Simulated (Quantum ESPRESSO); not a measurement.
# SrCl2 (Fm-3m): functionals and potentials for phonons, part 2 of 4

How much do the vibrations of SrCl2 (Fm-3m) move from one level of theory to another?

Quantum ESPRESSO 7.5; DFT LDA, scalar-relativistic, plane waves, PseudoDojo norm-conserving pseudopotentials.

So far. Step 2 (A first look): A gap of 4.9 eV opens on this mesh, so the crystal is taken as an insulator; the start stands at -2.9 GPa. Step 4 (Ground state): The cell stands at -0.0030 GPa, close enough for phonons.

### Step 5. Zone-centre response

At q = 0 one unit cell holds all displacements; symmetry groups them into irreducible representations that are solved one by one. The response to a field gives ε∞ and the Born charges, which polar modes need.

ph.in reads:

```
phonons
 &inputph
    prefix='x',
    outdir='./tmp',
    fildyn='g.dyn',
    tr2_ph=1.0d-18,
    epsil=.true.,
 /
0.000000000000 0.000000000000 0.000000000000
```

Run with:

```sh
$ OMP_NUM_THREADS=1 mpirun -n 4 ph.x -nk 4 -in ph.in > ph.out
```

What it wrote:

```text
[banners, grids, parts of the stress and lines that vanish by symmetry left out]
[banner, memory and clock lines left out]
Program PHONON v.7.5

     ./tmp/x.save/

     IMPORTANT: XC functional enforced from input :
     Exchange-correlation= PW
                           (   1   4   0   0   0   0   0)
     Any further DFT definition will be discarded
     Please, verify this is what you really want

     G-vector sticks info

     Reading collected, re-writing distributed wavefunctions in ./tmp/

     Number and degeneracy of irreps per q-point
       N         xq(1)         xq(2)         xq(3)   N irreps
       1   0.000000000   0.000000000   0.000000000       3
        3   3   3

     Calculation of q =    0.0000000   0.0000000   0.0000000

     phonons

     bravais-lattice index     =            0
     lattice parameter (alat)  =       9.0849  a.u.
     unit-cell volume          =     530.2128 (a.u.)^3
     number of atoms/cell      =            3
     number of atomic types    =            2
     kinetic-energy cut-off    =      68.0000  Ry
     charge density cut-off    =     272.0000  Ry
     convergence threshold     =      1.0E-18
     beta                      =       0.7000
     number of iterations used =            4
     Exchange-correlation= PW
                           (   1   4   0   0   0   0   0)

     celldm(1)=    9.08493  celldm(2)=    0.00000  celldm(3)=    0.00000
     celldm(4)=    0.00000  celldm(5)=    0.00000  celldm(6)=    0.00000

     crystal axes: (cart. coord. in units of alat)
               a(1) = (  0.0000  0.7071  0.7071 )
               a(2) = (  0.7071  0.0000  0.7071 )
               a(3) = (  0.7071  0.7071  0.0000 )

     reciprocal axes: (cart. coord. in units 2 pi/alat)
               b(1) = ( -0.7071  0.7071  0.7071 )
               b(2) = (  0.7071 -0.7071  0.7071 )
               b(3) = (  0.7071  0.7071 -0.7071 )

     Atoms inside the unit cell:

     Cartesian axes

     site n.  atom      mass           positions (alat units)
        1  Sr     87.6200   tau(    1) = (    0.00000    0.00000    0.00000  )
        2  Cl     35.4500   tau(    2) = (    0.35355    0.35355    0.35355  )
        3  Cl     35.4500   tau(    3) = (    1.06066    1.06066    1.06066  )

     Computing dynamical matrix for
                    q = (   0.0000000   0.0000000   0.0000000 )

     49 Sym.Ops. (with q -> -q+G )

     G cutoff =  568.6600  (  39957 G-vectors)     FFT grid: ( 48, 48, 48)
     number of k points=    16
                       cart. coord. in units 2pi/alat
        k(    1) = (   0.0000000   0.0000000   0.0000000), wk =   0.0092593
        k(    2) = (   0.1178511   0.1178511  -0.1178511), wk =   0.0740741
        k(    3) = (   0.2357023   0.2357023  -0.2357023), wk =   0.0740741
        [... further k-points left out ...]

     PseudoPot. # 1 for Sr read from file:
     ./pseudo/Sr.upf
     Pseudo is Norm-conserving + core correction, Zval = 10.0
     Using radial grid of 1812 points,  6 beta functions with:
                l(1) =   0
                l(2) =   0
                l(3) =   1
                l(4) =   1
                l(5) =   2
                l(6) =   2

     PseudoPot. # 2 for Cl read from file:
     ./pseudo/Cl.upf
     Pseudo is Norm-conserving + core correction, Zval =  7.0
     Using radial grid of 1016 points,  6 beta functions with:
                l(1) =   0
                l(2) =   0
                l(3) =   1
                l(4) =   1
                l(5) =   2
                l(6) =   2

     Mode symmetry, O_h (m-3m)  point group:

     Electric field:
     Dielectric constant
     Born effective charges as d Force / d E

     Atomic displacements:
     There are    3 irreducible representations

     Representation     1      3 modes -  To be done

     Representation     2      3 modes -  To be done

     Representation     3      3 modes -  To be done

     Alpha used in Ewald sum =   2.6000

     Electric Fields Calculation

      iter #   1   av.it.:   6.6
      thresh= 1.000E-02 alpha_mix =  0.700 |ddv_scf|^2 =  9.637E-08

      iter #   2   av.it.:  12.5
      thresh= 3.104E-05 alpha_mix =  0.700 |ddv_scf|^2 =  1.156E-08

      iter #   3   av.it.:  12.3
      thresh= 1.075E-05 alpha_mix =  0.700 |ddv_scf|^2 =  1.531E-10

      iter #   4   av.it.:  12.3
      thresh= 1.237E-06 alpha_mix =  0.700 |ddv_scf|^2 =  8.757E-12

      iter #   5   av.it.:  12.3
      thresh= 2.959E-07 alpha_mix =  0.700 |ddv_scf|^2 =  2.191E-13

      iter #   6   av.it.:  11.8
      thresh= 4.681E-08 alpha_mix =  0.700 |ddv_scf|^2 =  2.317E-16

      iter #   7   av.it.:  12.5
      thresh= 1.522E-09 alpha_mix =  0.700 |ddv_scf|^2 =  8.924E-18

      iter #   8   av.it.:  12.6
      thresh= 2.987E-10 alpha_mix =  0.700 |ddv_scf|^2 =  3.598E-20

     End of electric fields calculation

          Dielectric constant in cartesian axis

          (       3.131718064      -0.000000000      -0.000000000 )
          (      -0.000000000       3.131718064       0.000000000 )
          (      -0.000000000       0.000000000       3.131718064 )

          Effective charges (d Force / dE) in cartesian axis without acoustic sum rule applied (asr)

           atom    1  Sr    Mean Z*:        2.48849
      Ex  (        2.48849        0.00000        0.00000 )
      Ey  (       -0.00000        2.48849       -0.00000 )
      Ez  (        0.00000       -0.00000        2.48849 )
           atom    2  Cl    Mean Z*:       -1.24507
      Ex  (       -1.24507        0.00000        0.00000 )
      Ey  (        0.00000       -1.24507       -0.00000 )
      Ez  (        0.00000        0.00000       -1.24507 )
           atom    3  Cl    Mean Z*:       -1.24507
      Ex  (       -1.24507        0.00000       -0.00000 )
      Ey  (        0.00000       -1.24507        0.00000 )
      Ez  (       -0.00000        0.00000       -1.24507 )

          Effective charges Sum: Mean:       -0.00166
             -0.00166        0.00000        0.00000
              0.00000       -0.00166        0.00000
              0.00000        0.00000       -0.00166

          Effective charges (d Force / dE) in cartesian axis with asr applied:
           atom    1  Sr    Mean Z*:        2.48904
      E*x (        2.48904       -0.00000        0.00000 )
      E*y (       -0.00000        2.48904       -0.00000 )
      E*z (        0.00000       -0.00000        2.48904 )
           atom    2  Cl    Mean Z*:       -1.24452
      E*x (       -1.24452       -0.00000        0.00000 )
      E*y (        0.00000       -1.24452       -0.00000 )
      E*z (        0.00000       -0.00000       -1.24452 )
           atom    3  Cl    Mean Z*:       -1.24452
      E*x (       -1.24452        0.00000       -0.00000 )
      E*y (        0.00000       -1.24452        0.00000 )
      E*z (       -0.00000        0.00000       -1.24452 )

     Representation #   1 modes #   1   2   3

     Self-consistent Calculation

      iter #   1   av.it.:   6.5
      thresh= 1.000E-02 alpha_mix =  0.700 |ddv_scf|^2 =  3.002E-07

      iter #   2   av.it.:  12.6
      thresh= 5.479E-05 alpha_mix =  0.700 |ddv_scf|^2 =  8.227E-08

      iter #   3   av.it.:  11.8
      thresh= 2.868E-05 alpha_mix =  0.700 |ddv_scf|^2 =  2.294E-10

      iter #   4   av.it.:  11.9
      thresh= 1.515E-06 alpha_mix =  0.700 |ddv_scf|^2 =  3.010E-12

      iter #   5   av.it.:  12.0
      thresh= 1.735E-07 alpha_mix =  0.700 |ddv_scf|^2 =  1.026E-14

      iter #   6   av.it.:  12.1
      thresh= 1.013E-08 alpha_mix =  0.700 |ddv_scf|^2 =  2.195E-17

[...]
End of self-consistent calculation

     Convergence has been achieved

     Representation #   2 modes #   4   5   6

     Self-consistent Calculation

[...]
End of self-consistent calculation

     Convergence has been achieved

     Representation #   3 modes #   7   8   9

     Self-consistent Calculation

[...]
iter #   2   av.it.:  12.7
      thresh= 5.415E-05 alpha_mix =  0.700 |ddv_scf|^2 =  3.663E-08

      iter #   3   av.it.:  12.7
      thresh= 1.914E-05 alpha_mix =  0.700 |ddv_scf|^2 =  3.443E-10

      iter #   4   av.it.:  12.8
      thresh= 1.856E-06 alpha_mix =  0.700 |ddv_scf|^2 =  1.191E-11

      iter #   5   av.it.:  12.8
      thresh= 3.452E-07 alpha_mix =  0.700 |ddv_scf|^2 =  2.559E-13

      iter #   6   av.it.:  12.8
      thresh= 5.059E-08 alpha_mix =  0.700 |ddv_scf|^2 =  6.369E-16

      iter #   7   av.it.:  12.8
      thresh= 2.524E-09 alpha_mix =  0.700 |ddv_scf|^2 =  1.024E-17

      iter #   8   av.it.:  12.7
      thresh= 3.201E-10 alpha_mix =  0.700 |ddv_scf|^2 =  1.818E-19

     End of self-consistent calculation

     Convergence has been achieved

     Number of q in the star =    1
     List of q in the star:
          1   0.000000000   0.000000000   0.000000000

          Dielectric constant in cartesian axis

          (       3.131718064      -0.000000000      -0.000000000 )
          (      -0.000000000       3.131718064       0.000000000 )
          (      -0.000000000       0.000000000       3.131718064 )

          Effective charges (d Force / dE) in cartesian axis without acoustic sum rule applied (asr)

           atom    1  Sr    Mean Z*:        2.48849
      Ex  (        2.48849        0.00000        0.00000 )
      Ey  (       -0.00000        2.48849       -0.00000 )
      Ez  (        0.00000       -0.00000        2.48849 )
           atom    2  Cl    Mean Z*:       -1.24507
      Ex  (       -1.24507        0.00000        0.00000 )
      Ey  (        0.00000       -1.24507       -0.00000 )
      Ez  (        0.00000        0.00000       -1.24507 )
           atom    3  Cl    Mean Z*:       -1.24507
      Ex  (       -1.24507        0.00000       -0.00000 )
      Ey  (        0.00000       -1.24507        0.00000 )
      Ez  (       -0.00000        0.00000       -1.24507 )

          Effective charges Sum: Mean:       -0.00166
             -0.00166        0.00000        0.00000
              0.00000       -0.00166        0.00000
              0.00000        0.00000       -0.00166

          Effective charges (d Force / dE) in cartesian axis with asr applied:
           atom    1  Sr    Mean Z*:        2.48904
      E*x (        2.48904       -0.00000        0.00000 )
      E*y (       -0.00000        2.48904       -0.00000 )
      E*z (        0.00000       -0.00000        2.48904 )
           atom    2  Cl    Mean Z*:       -1.24452
      E*x (       -1.24452       -0.00000        0.00000 )
      E*y (        0.00000       -1.24452       -0.00000 )
      E*z (        0.00000       -0.00000       -1.24452 )
           atom    3  Cl    Mean Z*:       -1.24452
      E*x (       -1.24452        0.00000       -0.00000 )
      E*y (        0.00000       -1.24452        0.00000 )
      E*z (       -0.00000        0.00000       -1.24452 )

     Diagonalizing the dynamical matrix

     q = (    0.000000000   0.000000000   0.000000000 )

 **************************************************************************
     freq (    1) =       0.011613 [THz] =       0.387374 [cm-1]
     freq (    2) =       0.011613 [THz] =       0.387374 [cm-1]
     freq (    3) =       0.011613 [THz] =       0.387374 [cm-1]
     freq (    4) =       4.657866 [THz] =     155.369674 [cm-1]
     freq (    5) =       4.657866 [THz] =     155.369674 [cm-1]
     freq (    6) =       4.657866 [THz] =     155.369674 [cm-1]
     freq (    7) =       5.743537 [THz] =     191.583765 [cm-1]
     freq (    8) =       5.743537 [THz] =     191.583765 [cm-1]
     freq (    9) =       5.743537 [THz] =     191.583765 [cm-1]
 **************************************************************************

     Mode symmetry, O_h (m-3m)  point group:

     freq (   1-   3) =          0.4  [cm-1]   --> T_1u G_15  G_4- I
     freq (   4-   6) =        155.4  [cm-1]   --> T_1u G_15  G_4- I
     freq (   7-   9) =        191.6  [cm-1]   --> T_2g G_25' G_5+ R
```

Elapsed: 3.3 min, on 4 MPI ranks of Intel Xeon at 2.70GHz, shared host; 13 min of CPU time.

This step gave:

* miss of the charge sum rule: 0.001650 e
* largest acoustic frequency at the zone centre before the sum rule: 0.39 cm⁻¹
* highest optical zone-centre mode (no LO-TO term): 191.6 cm⁻¹
* lowest optical zone-centre mode: 155.4 cm⁻¹
* mean high-frequency dielectric constant: 3.132
* largest Born charge in size (third of the trace): 2.489 e

Born charge (rows field, columns displacement), before the sum rule (e), principal values of the symmetric part by kind of site:

| atom | atoms with these values | low | middle | high | mean |
| --- | --- | --- | --- | --- | --- |
| Sr1 | 1 | 2.49 | 2.49 | 2.49 | 2.49 |
| Cl2 | 2 | -1.25 | -1.25 | -1.25 | -1.25 |

In full for Sr1:

```
2.49 0.00 0.00
0.00 2.49 0.00
0.00 0.00 2.49
```

High-frequency dielectric tensor:

```
3.13 0.00 0.00
0.00 3.13 0.00
0.00 0.00 3.13
```

The acoustic modes at Γ come out as far as 0.4 cm⁻¹ from zero, where they should vanish, a small numerical error; the Born charges miss their sum rule by 0.0016 e, which is good.

### Step 6. Modes with the sum rule

A rigid shift of the crystal must cost nothing, but grids and finite bases break this; the acoustic sum rule is imposed before the matrix is diagonalised again. With Born charges the intensities follow, and the static dielectric tensor.

dynmat.in reads:

```
 &input
    fildyn='g.dyn',
    asr='simple',
    fileig='dynmat.eig',
    lperm=.true.,
 /
```

Run with:

```sh
$ dynmat.x -in dynmat.in > dynmat.out
```

What it wrote:

```text
[banner, memory and clock lines left out]
Program DYNMAT v.7.5

     Reading Dynamical Matrix from file g.dyn
     ...Force constants read
     ...epsilon and Z* read
     A direction for q was not specified:TO-LO splitting will be absent

     Polarizability (A^3 units)
     multiply by 0.584600 for Clausius-Mossotti correction
        13.328262   -0.000000   -0.000000
        -0.000000   13.328262    0.000000
        -0.000000    0.000000   13.328262

     IR activities are in (D/A)^2/amu units

# mode   [cm-1]    [THz]      IR
    1     -0.00   -0.0000    0.0000
    2      0.00    0.0000    0.0000
    3      0.00    0.0000    0.0000
    4    155.37    4.6578    3.6473
    5    155.37    4.6578    3.6473
    6    155.37    4.6578    3.6473
    7    191.58    5.7435    0.0000
    8    191.58    5.7435    0.0000
    9    191.58    5.7435    0.0000

Electronic dielectric permittivity tensor (relative, adimensional)
         3.131718   -0.000000   -0.000000
        -0.000000    3.131718    0.000000
        -0.000000    0.000000    3.131718

 ... with zone-center polar mode contributions
         7.233176    0.000000    0.000000
         0.000000    7.233176    0.000000
         0.000000   -0.000000    7.233176

[end of the log left out, with the tail of the file of modes that dynmat.x writes under the same name]
```

Wall time 0.74 s (1 thread).

This step gave:

```
mean static dielectric constant : 7.233
```

Unit eigenvectors of the mass-weighted matrix after the sum rule; no LO-TO term. Modes at Γ, with each element's share of the kinetic energy:

| mode | frequency (cm⁻¹) | symmetry | Sr % | Cl % |
| --- | --- | --- | --- | --- |
| 1 | 0.0 | acoustic | 55 | 45 |
| 2 | 0.0 | acoustic | 55 | 45 |
| 3 | 0.0 | acoustic | 55 | 45 |
| 4 | 155.4 | T1u | 45 | 55 |
| 5 | 155.4 | T1u | 45 | 55 |
| 6 | 155.4 | T1u | 45 | 55 |
| 7 | 191.6 | T2g | 0 | 100 |
| 8 | 191.6 | T2g | 0 | 100 |
| 9 | 191.6 | T2g | 0 | 100 |

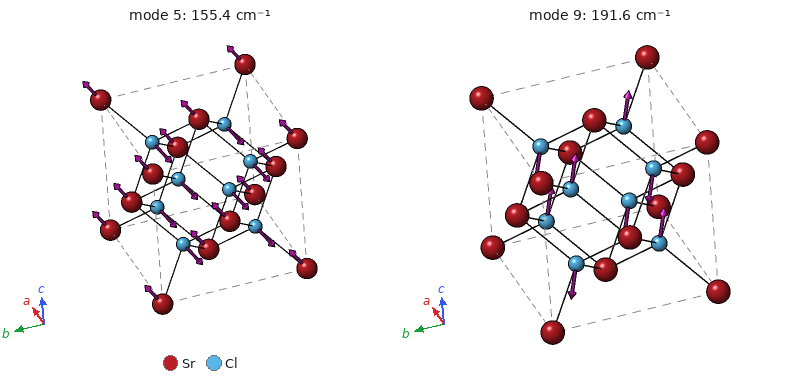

Displacement patterns of modes 5 and 9 at Γ; arrows are exaggerated. Some periodic images of atoms are drawn too.

Degenerate modes summed, no LO-TO term. Infrared lines, with heights relative to the strongest:

| position (cm⁻¹) | lines merged | label | IR intensity, relative |
| --- | --- | --- | --- |
| 155 | 3 | T1u | 100 |
| 192 | 3 | T2g | 0.0 |

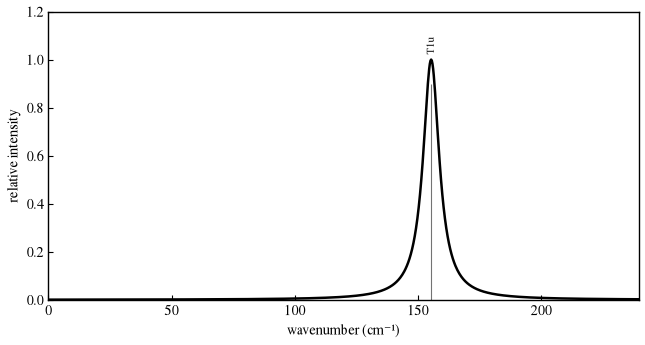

The infrared spectrum, broadened with Lorentzians of width 8 cm⁻¹; bars mark the lines.

Static dielectric tensor (ions relaxed, fixed cell):

```
7.23 0.00 0.00
0.00 7.23 0.00
0.00 0.00 7.23
```

The rule moves no optical mode by more than 0.1 cm⁻¹.

### Step 7. The LO-TO splitting (1 0 0)

A longitudinal polar mode sets up a macroscopic field that stiffens it; the term hangs on the direction from which q goes to zero.

dynmat.in reads:

```
 &input
    fildyn='g.dyn',
    asr='simple',
    fileig='dynmat.eig',
    q(1)=1.0,
    q(2)=0.0,
    q(3)=0.0,
 /
```

Run with:

```sh
$ dynmat.x -in dynmat.in > dynmat.out
```

What it wrote:

```text
[banner, memory and clock lines left out]
Program DYNMAT v.7.5

     Reading Dynamical Matrix from file g.dyn
     ...Force constants read
     ...epsilon and Z* read

     Polarizability (A^3 units)
     multiply by 0.584600 for Clausius-Mossotti correction
        13.328262   -0.000000   -0.000000
        -0.000000   13.328262    0.000000
        -0.000000    0.000000   13.328262

     IR activities are in (D/A)^2/amu units

# mode   [cm-1]    [THz]      IR
    1     -0.00   -0.0000    0.0000
    2      0.00    0.0000    0.0000
    3      0.00    0.0000    0.0000
    4    155.37    4.6578    3.6473
    5    155.37    4.6578    3.6473
    6    191.58    5.7435    0.0000
    7    191.58    5.7435    0.0000
    8    191.58    5.7435    0.0000
    9    236.12    7.0788    3.6473

[end of the log left out, with the tail of the file of modes that dynmat.x writes under the same name]
```

Run time: 0.67 s. Hardware: 1 thread.

Read from the output:

* highest mode moved by the LO-TO term: 236.1 cm⁻¹

Zone-centre frequencies as printed; negative means imaginary. Modes:

| mode | frequency (cm⁻¹) |
| --- | --- |
| 1 | 0 |
| 2 | 0 |
| 3 | 0 |
| 4 | 155.4 |
| 5 | 155.4 |
| 6 | 191.6 |
| 7 | 191.6 |
| 8 | 191.6 |
| 9 | 236.1 |

The field moves one mode, from 155 to 236 cm⁻¹; the others stay.

(Continued in part 3 of 4.)

[Host names and launcher messages were left out of these logs when they were recorded.]

[Logs are printed without paths, hosts, clocks, repeated set-up lines and the standing remarks that a program may print on its own settings, such as how far it seeks lower states.]

[Hosts, paths, dates, database ids (printed as entryN), source tags and the programs' standing remarks are cut or masked in the printed files.]
